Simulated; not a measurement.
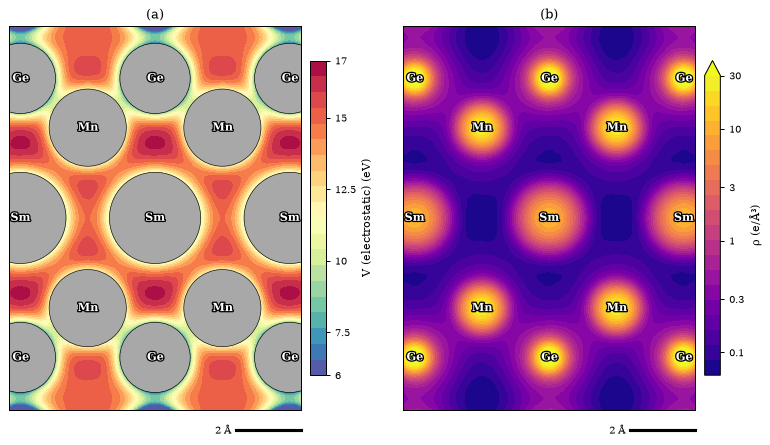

The picture shows: SmMn2Ge2. (a) electrostatic potential energy of an electron; (b) valence electron density on the (010) plane of the conventional cell. Grey discs cover the atomic cores in the potential map.

Space group I4/mmm; a structure from a database of computed crystals, not necessarily the ambient phase; computed pressure about −10 GPa in this cell; the SCF solution may not be the lowest one; no Hubbard U on the f states and no spin–orbit coupling; the program warned that another magnetic order may lie lower and a starting moment wasn't kept; spin-polarised.

The calculation used an electronic-structure code, Kohn-Sham DFT of a periodic cell, PBEsol, built-in PAW.

The density is the valence pseudo-density of a PAW calculation; it isn't the true density close to the nuclei.

Input

```
crystal:
  lattice:
    - [-2.0669526445, 2.0669526445, 5.5406980549]
    - [2.0669526445, -2.0669526445, 5.5406980549]
    - [2.0669526445, 2.0669526445, -5.5406980549]
  atoms:
    - { symbol: Sm, position: [0.0, 0.0, 0.0], spin: 5.0 }
    - { symbol: Ge, position: [0.38647877, 0.38647877, 0.0] }
    - { symbol: Ge, position: [0.61352123, 0.61352123, 0.0] }
    - { symbol: Mn, position: [0.25, 0.75, 0.5], spin: 4.0 }
    - { symbol: Mn, position: [0.75, 0.25, 0.5], spin: 4.0 }
hamiltonian:
  xc: pbesol
  pseudopotentials: { kind: paw }
magnetization:
  spin_polarized: true
kpoints:
  mp_grid: { grid: [9, 9, 9] }
scf:
  occupations: { method: fermi_dirac, width: 0.05 }
output:
  forces: true
  stress: true
  eigenvalues: true
  write_density: true
  write_potential: true
  elf: true
  volumetric_format: npy
```

Command:

```sh
dft run input.yaml --threads 2 --pin off --max-ram 5632MiB --backend cpu --events-out ev --progress --plain --runs-dir out
```

Below, planes, directions and counts refer to the conventional cell (a = 4.13 Å, b = 4.13 Å, c = 11.08 Å, α = 90.00°, β = 90.00°, γ = 90.00°).

### Read the bonding off the picture.

- The plane passes through Sm, Ge and Mn nuclei.
- Mn–Ge (2.56 Å): the density is about 0.34 e/Å³ at the midpoint.
- Between the atoms the lowest density in this plane is 0.06 e/Å³.
- Outside the cores the potential energy rises away from the atoms and is highest about 1.9 Å from the nearest atoms; its zero is arbitrary.

The PBEsol single point behind this (5 atoms in its input) took 2.3 min on 2 threads of Intel Xeon 6975P-C (Granite Rapids), with a peak memory of 2.2 GiB. The host was shared with other jobs. The program was a development build.
